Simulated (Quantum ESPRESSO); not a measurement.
# Infrared spectrum of Li₂S from first principles

Li₂S (space group Fm3̄m, No. 225), a = 5.717 Å. The modes were computed with vdW-DF-cx in Quantum ESPRESSO (a plane-wave cutoff of 612 eV and 8 × 8 × 8 k-points), at the computed lattice constants. Each line is drawn with a width of 12 cm⁻¹, chosen for the plot; the lines are those of transverse modes, and the longitudinal ones of polar modes lie higher.

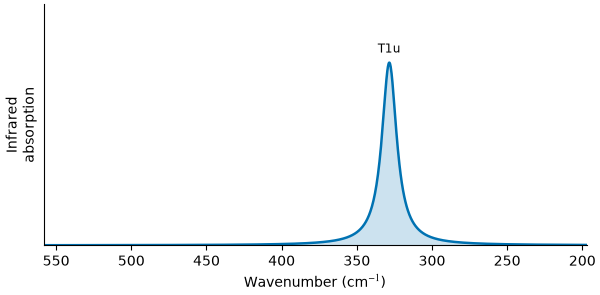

The primitive cell has three atoms, so there are 6 optical modes at the zone centre; they fall on two frequencies. Only the T1u mode at 328.4 cm⁻¹ shows in the infrared spectrum.

| frequency (cm⁻¹) | modes | symmetry | infrared (strongest = 100) |
| --- | --- | --- | --- |
| 328.4 | 3 | T1u | 100 |
| 380.8 | 3 | T2g | 0 |

Wall times in the study that this comes from, which may hold more runs than are used here (vdW-DF-cx, Li2S, 3 atoms, k-mesh 8×8×8, cutoff 45 Ry), on shared hosts:

| program | run | hardware | wall time |
| --- | --- | --- | --- |
| Quantum ESPRESSO's pw.x | SCF | 4 MPI ranks of AMD EPYC 9R45 (Zen 5) | 21 s |
| Quantum ESPRESSO's ph.x | phonons by linear response | 4 MPI ranks of AMD EPYC 9R45 (Zen 5) | 70 s |
| Quantum ESPRESSO's dynmat.x | zone-centre modes, IR and Raman | 1 thread of AMD EPYC 9R45 (Zen 5) | 0.58 s |

Each time is that of one step. Some steps read the files of earlier runs, which need not all be listed here.

[This study's Quantum ESPRESSO runs used version 7.5.]
